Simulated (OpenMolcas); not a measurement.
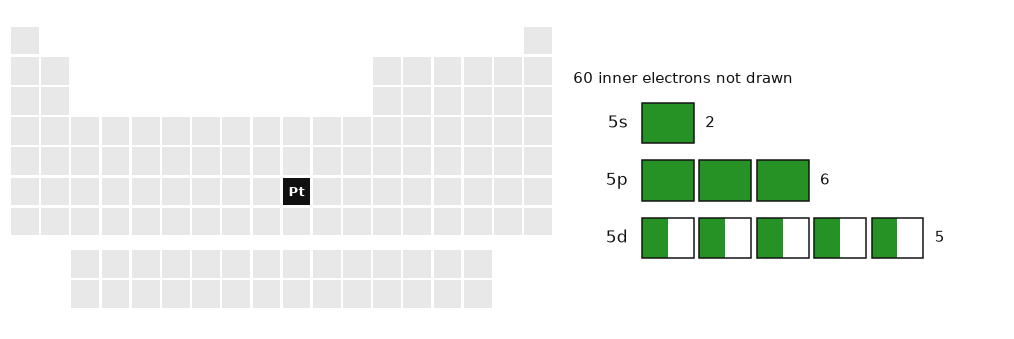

*Left, the place of platinum in the periodic table; right, the outer shells of the leading configuration of the lowest level: a box for each of the 2l + 1 orbitals, shaded by the share of the shell that is filled, with the electron count at the right.*

# Pt⁵⁺: multiconfigurational calculation

- system: Pt⁵⁺.
- method: state-averaged MS-RASPT2, IPEA shift 0, imaginary shift 0.1 hartree, closed shells 5s correlated, active space 11 electrons in the shells 5p 5d; RAS1 5p with at most 2 holes, basis ANO-RCC-VTZP, DKH2 scalar Hamiltonian, spin-orbit coupling by RASSI with atomic mean-field integrals (OpenMolcas)

**Log (extracts)**
```
--- CASPT2 ---
Orbital specifications:
      -----------------------

      Symmetry species                           1   2
                                                ag  au
      Frozen orbitals                           14  16
      Inactive orbitals                          1   0
      Active orbitals                            5   3
      Secondary orbitals                        22  23
      Deleted orbitals                           0   0
      Number of basis functions                 42  42
Type of calculation                        SS-CASPT2
      Fock operator                              state-specific
      IPEA shift                                 0.00
      Real shift                                 0.00
      Imaginary shift                            0.10
      The input orbitals will be transformed to quasi-canonical
Reference energy:      -18390.3410945074
      E2 (Non-variational):      -0.2762231959
      Shift correction:          -0.0000719618
      E2 (Variational):          -0.2762951578
      Total energy:          -18390.6173896652
      Residual norm:              0.0000000509
      Reference weight:           0.96040
      Contributions to the CASPT2 correlation energy
      Active & Virtual Only:         -0.2343945907
      One Inactive Excited:          -0.0389150971
      Two Inactive Excited:          -0.0029135081
::    CASPT2 Root  1     Total energy: -18390.61738967
--- CASPT2 ---
Orbital specifications:
      -----------------------

      Symmetry species                           1   2
                                                ag  au
      Frozen orbitals                           14  16
      Inactive orbitals                          1   0
      Active orbitals                            5   3
      Secondary orbitals                        22  23
      Deleted orbitals                           0   0
      Number of basis functions                 42  42
Type of calculation                        MS-CASPT2
      Fock operator                              state-specific
      IPEA shift                                 0.00
      Real shift                                 0.00
      Imaginary shift                            0.10
      The input orbitals will be transformed to quasi-canonical
Reference energy:      -18390.2024592977
      E2 (Non-variational):      -0.2955636871
      Shift correction:          -0.0000995904
      E2 (Variational):          -0.2956632775
      Total energy:          -18390.4981225752
      Residual norm:              0.0000000488
      Reference weight:           0.95534
      Contributions to the CASPT2 correlation energy
      Active & Virtual Only:         -0.2531940724
      One Inactive Excited:          -0.0394428278
      Two Inactive Excited:          -0.0029267868
Reference energy:      -18390.2024592977
      E2 (Non-variational):      -0.2955639527
      Shift correction:          -0.0000996074
      E2 (Variational):          -0.2956635602
      Total energy:          -18390.4981228578
      Residual norm:              0.0000000392
      Reference weight:           0.95534
      Contributions to the CASPT2 correlation energy
      Active & Virtual Only:         -0.2531943262
      One Inactive Excited:          -0.0394428396
      Two Inactive Excited:          -0.0029267869
::    CASPT2 Root  1     Total energy: -18390.49812258
::    CASPT2 Root  2     Total energy: -18390.49812286
::    CASPT2 Root  3     Total energy: -18390.49812463
::    CASPT2 Root  4     Total energy: -18390.49812226
::    CASPT2 Root  5     Total energy: -18390.49812830
::    CASPT2 Root  6     Total energy: -18390.49812134
::    CASPT2 Root  7     Total energy: -18390.49812161
::    CASPT2 Root  8     Total energy: -18390.49812933
::    CASPT2 Root  9     Total energy: -18390.49812409
::    CASPT2 Root 10     Total energy: -18390.47738641
::    CASPT2 Root 11     Total energy: -18390.47738641
::    CASPT2 Root 12     Total energy: -18390.47738641
::    CASPT2 Root 13     Total energy: -18390.47522609
::    CASPT2 Root 14     Total energy: -18390.47522692
::    CASPT2 Root 15     Total energy: -18390.47524338
::    CASPT2 Root 16     Total energy: -18390.47522613
::    CASPT2 Root 17     Total energy: -18390.47522880
::    CASPT2 Root 18     Total energy: -18390.42013094
::    CASPT2 Root 19     Total energy: -18390.42012070
::    CASPT2 Root 20     Total energy: -18390.42011596
::    CASPT2 Root 21     Total energy: -18390.42011910
::    CASPT2 Root 22     Total energy: -18390.42011557
::    CASPT2 Root 23     Total energy: -18390.42011552
::    CASPT2 Root 24     Total energy: -18390.42011729
::    MS-CASPT2 Root  1     Total energy: -18390.49831418
::    MS-CASPT2 Root  2     Total energy: -18390.49823928
::    MS-CASPT2 Root  3     Total energy: -18390.49819041
::    MS-CASPT2 Root  4     Total energy: -18390.49816566
::    MS-CASPT2 Root  5     Total energy: -18390.49810570
::    MS-CASPT2 Root  6     Total energy: -18390.49806145
--- CASPT2 ---
Orbital specifications:
      -----------------------

      Symmetry species                           1   2
                                                ag  au
      Frozen orbitals                           14  16
      Inactive orbitals                          1   0
      Active orbitals                            5   3
      Secondary orbitals                        22  23
      Deleted orbitals                           0   0
      Number of basis functions                 42  42
Type of calculation                        SS-CASPT2
      Fock operator                              state-specific
      IPEA shift                                 0.00
      Real shift                                 0.00
      Imaginary shift                            0.10
      The input orbitals will be transformed to quasi-canonical
Reference energy:      -18390.1377979569
      E2 (Non-variational):      -0.3050796317
      Shift correction:          -0.0000894721
      E2 (Variational):          -0.3051691037
      Total energy:          -18390.4429670607
      Residual norm:              0.0000006182
      Reference weight:           0.95431
      Contributions to the CASPT2 correlation energy
      Active & Virtual Only:         -0.2632465238
      One Inactive Excited:          -0.0388986928
      Two Inactive Excited:          -0.0029344151
Reference energy:      -18390.1377979569
      E2 (Non-variational):      -0.3050787342
      Shift correction:          -0.0000894481
      E2 (Variational):          -0.3051681823
      Total energy:          -18390.4429661392
      Residual norm:              0.0000006187
      Reference weight:           0.95431
      Contributions to the CASPT2 correlation energy
      Active & Virtual Only:         -0.2632456243
      One Inactive Excited:          -0.0388986948
      Two Inactive Excited:          -0.0029344151
::    CASPT2 Root  1     Total energy: -18390.44296706
::    CASPT2 Root  2     Total energy: -18390.44296614
::    CASPT2 Root  3     Total energy: -18390.44296539
::    CASPT2 Root  4     Total energy: -18390.44296720
::    CASPT2 Root  5     Total energy: -18390.44296586
::    CASPT2 Root  6     Total energy: -18390.44296783
::    CASPT2 Root  7     Total energy: -18390.44296719
::    CASPT2 Root  8     Total energy: -18390.44296502
::    CASPT2 Root  9     Total energy: -18390.44296358
::    CASPT2 Root 10     Total energy: -18390.44296650
::    CASPT2 Root 11     Total energy: -18390.44296774
::    CASPT2 Root 12     Total energy: -18390.44296609
::    CASPT2 Root 13     Total energy: -18390.44296746
::    CASPT2 Root 14     Total energy: -18390.42367617
::    CASPT2 Root 15     Total energy: -18390.42367603
::    CASPT2 Root 16     Total energy: -18390.42367369
::    CASPT2 Root 17     Total energy: -18390.42367083
::    CASPT2 Root 18     Total energy: -18390.42367656
::    CASPT2 Root 19     Total energy: -18390.41721153
::    CASPT2 Root 20     Total energy: -18390.41720779
::    CASPT2 Root 21     Total energy: -18390.41721002
::    CASPT2 Root 22     Total energy: -18390.41720829
::    CASPT2 Root 23     Total energy: -18390.41724592
::    CASPT2 Root 24     Total energy: -18390.41720998
::    CASPT2 Root 25     Total energy: -18390.41721476
::    CASPT2 Root 26     Total energy: -18390.40253040
::    CASPT2 Root 27     Total energy: -18390.40253205
::    CASPT2 Root 28     Total energy: -18390.40252854
::    CASPT2 Root 29     Total energy: -18390.40252766
::    CASPT2 Root 30     Total energy: -18390.40252940
```

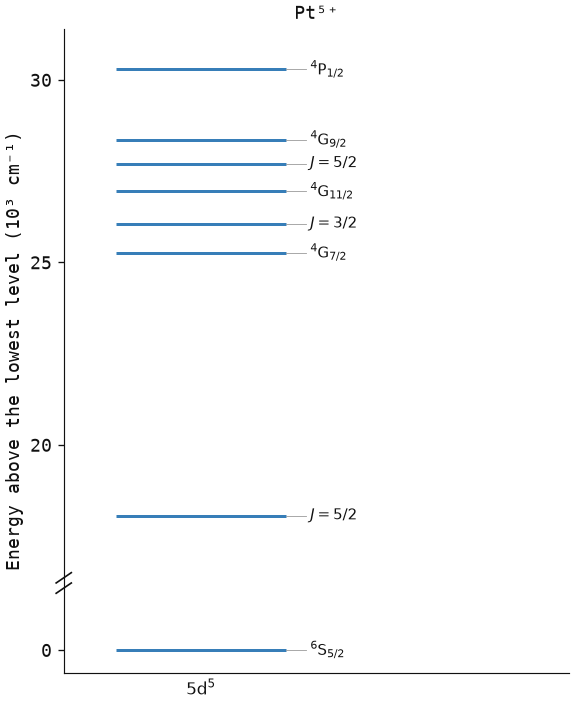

*Level diagram of Pt VI (Pt⁵⁺).*

The lowest level is 5d⁵ ⁶S₅/₂. The first excited level, 5d⁵ J = 5/2 (even, mixed, level 2), lies at 18,000 cm⁻¹. All levels drawn have even parity, so no electric dipole line joins them. The leading LS term holds 58 % of a level on average, 79 % of the ground level. The ground level has g = 1.903. Spin-orbit coupling puts the ground level 6,090 cm⁻¹ below the lowest spin-free term.

| Configuration | Level | E (cm⁻¹) |
| --- | --- | --- |
| 5d⁵ | ⁶S₅/₂ | 0 |
| 5d⁵ | J = 5/2 (even, mixed) | 18,050 |
| 5d⁵ | ⁴G₇/₂ | 25,260 |
| 5d⁵ | J = 3/2 (even, mixed) | 26,040 |
| 5d⁵ | ⁴G₁₁/₂ | 26,940 |
| 5d⁵ | J = 5/2 (even, mixed) | 27,700 |
| 5d⁵ | ⁴G₉/₂ | 28,360 |
| 5d⁵ | ⁴P₁/₂ | 30,280 |

**The input**
```
&GATEWAY
Coord
1

Pt 0.0 0.0 0.0
Basis=ANO-RCC-VTZP
Group=XYZ
NoMove
AngMom=0.0 0.0 0.0
AMFI
&SEWARD
&RASSCF
FileOrb=start.orb
Symmetry=1
Spin=6
nActEl=5 0 0
Inactive=15 19
Ras2=5 0
CIRoot=1 1 1
SDav=1
CIMx=300
Iter=120 100
PrWF=0.3
OrbListing=Nothing
MaxOrb=0
Atom
>>> COPY $Project.JobIph JOBPRE
&RASSCF
FileOrb=start.orb
Symmetry=1
Spin=6
nActEl=11 2 0
Inactive=15 16
Ras1=0 3
Ras2=5 0
CIRoot=1 1 1
SDav=31
CIMx=300
Iter=120 100
PrWF=0.3
OrbListing=Nothing
MaxOrb=0
Thrs=2.0e-7 1.0e-1 5.0e-4
Atom
>>> COPY $Project.JobIph JOB001
&RASSCF
FileOrb=start.orb
Symmetry=1
Spin=4
nActEl=11 2 0
Inactive=15 16
Ras1=0 3
Ras2=5 0
CIRoot=24 24 1
SDav=234
CIMx=300
Iter=120 100
PrWF=0.3
OrbListing=Nothing
MaxOrb=0
Thrs=2.0e-7 1.0e-1 5.0e-4
Atom
>>> COPY $Project.JobIph JOB002
&RASSCF
FileOrb=start.orb
Symmetry=1
Spin=2
nActEl=11 2 0
Inactive=15 16
Ras1=0 3
Ras2=5 0
CIRoot=75 75 1
SDav=465
CIMx=300
Iter=120 100
PrWF=0.3
OrbListing=Nothing
MaxOrb=0
Thrs=2.0e-7 1.0e-1 5.0e-4
Atom
>>> COPY $Project.JobIph JOB003
&RASSI
NrOfJobIphs=3 1 24 75
1
1 2 3 4 5 6 7 8 9 10 11 12 13 14 15 16 17 18 19 20 21 22 23 24
1 2 3 4 5 6 7 8 9 10 11 12 13 14 15 16 17 18 19 20 21 22 23 24 25 26 27
28 29 30 31 32 33 34 35 36 37 38 39 40 41 42 43 44 45 46 47 48 49 50 51
52 53 54 55 56 57 58 59 60 61 62 63 64 65 66 67 68 69 70 71 72 73 74 75
IphNames
JOB001
JOB002
JOB003
EJob
SpinOrbit
DIPRint=1.0
SOCoupling=1000.0
Subsets=2
MEES
Property=10
'ANGMOM' 1 'ANGMOM' 2 'ANGMOM' 3 'MLTPL  1' 1 'MLTPL  1' 2 'MLTPL  1' 3
'AMFI' 1 'AMFI' 2 'AMFI' 3 'MLTPL  2' 6
SOProperty=3
'ANGMOM' 1 'ANGMOM' 2 'ANGMOM' 3
>>> COPY JOB001 $Project.JobIph
&CASPT2
Multistate=1 1
Frozen=14 16
IPEA=0.0
Imaginary=0.1
MaxIter=60
WThr=0.0 0.3 0.05
PrWF=0.5
NoMix
>>> COPY JOB002 $Project.JobIph
&CASPT2
Multistate=24 1 2 3 4 5 6 7 8 9 10 11 12 13 14 15 16 17 18 19 20 21 22
23 24
Frozen=14 16
IPEA=0.0
Imaginary=0.1
MaxIter=60
WThr=0.0 0.3 0.05
PrWF=0.5
NoMix
>>> COPY JOB003 $Project.JobIph
&CASPT2
Multistate=75 1 2 3 4 5 6 7 8 9 10 11 12 13 14 15 16 17 18 19 20 21 22
23 24 25 26 27 28 29 30 31 32 33 34 35 36 37 38 39 40 41 42 43 44 45 46
47 48 49 50 51 52 53 54 55 56 57 58 59 60 61 62 63 64 65 66 67 68 69 70
71 72 73 74 75
NoMult
Frozen=14 16
IPEA=0.0
Imaginary=0.1
MaxIter=60
WThr=0.0 0.3 0.05
PrWF=0.5
NoMix
```

The file start.orb holds starting orbitals from an earlier step. A driver script formed the levels outside the program, from RASSI's spin-orbit matrix and the CASPT2 energies (for multi-state variants, the effective Hamiltonian), averaged over the components of each term or state. The log and the time are those of the CASPT2 step.

Launched with:
```bash
OMP_NUM_THREADS=1 MOLCAS_MEM=1689 MOLCAS_PROJECT=a pymolcas a.inp > a.log  # once for each step of the input, in one work folder
```

**Key numbers**

| quantity | value |
| --- | --- |
| outcome | converged |
| lowest level | 5d⁵ ⁶S₅/₂ |
| first excited level | 5d⁵ J = 5/2 (even, mixed, level 2), 18,049 cm⁻¹ |
| energy of the lowest spin-free term | −18390.61739 hartree |
| energy of the lowest spin-orbit level | −18390.64515 hartree |
| CASPT2 correlation energy | −0.2763 hartree |
| largest spread among components of a term | 110.3 cm⁻¹ |
| lowest reference weight | 0.945 |
| hardware | 1 CPU thread, shared host |
| wall time | 50 s |

**Remarks**

The components of ⁴F, which symmetry makes degenerate, are split by 110 cm⁻¹ in CASPT2, and those of 1 more by over 50 cm⁻¹. This is an artefact; the levels of such states rest on averages and are uncertain by about as much. Limits: large blocks without multistate coupling; extra active shells serve correlation only, their own levels not computed; only configurations of the active space are included.
